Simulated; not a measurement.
# SnS₂: electron bands

A single layer of SnS₂ with a square cell, 3.1 Å from its lowest to its highest nuclei, with a = 3.786 Å in the plane. The bands below were taken from a PBE calculation by the program (a plane-wave cutoff of 420 eV and 7 × 7 × 1 k-points). Zero is the top of the valence band.

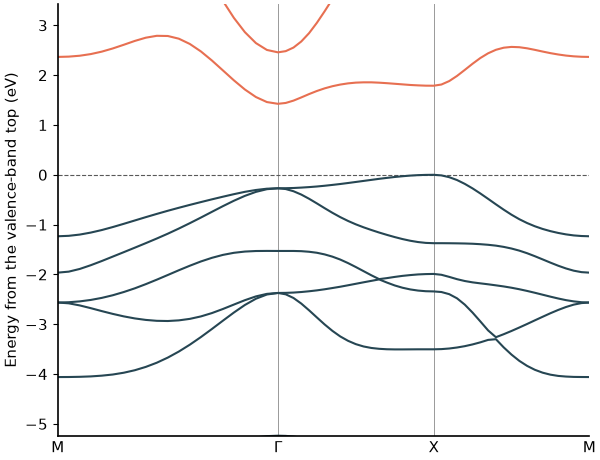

Along this path the valence-band top lies at X and the conduction-band bottom at Γ. The gap between them is 1.43 eV and indirect; the smallest vertical gap is 1.70 eV, at Γ. The top valence bands (5 of them) reach down to −4.1 eV. Gaps from PBE tend to fall short of measured ones, often by a third or more. Spin–orbit coupling is left out.

| point | highest filled (eV) | lowest empty (eV) | difference (eV) |
| --- | --- | --- | --- |
| M | −1.23 | 2.37 | 3.60 |
| Γ | −0.27 | 1.43 | 1.70 |
| X | 0.00 | 1.79 | 1.79 |

Run time: 3.1 s on 4 threads of Intel Xeon 6975P-C (Granite Rapids), shared host (SCF and bands, PBE, SnS2, 3 atoms, k-mesh 7×7×1, cutoff 420 eV).
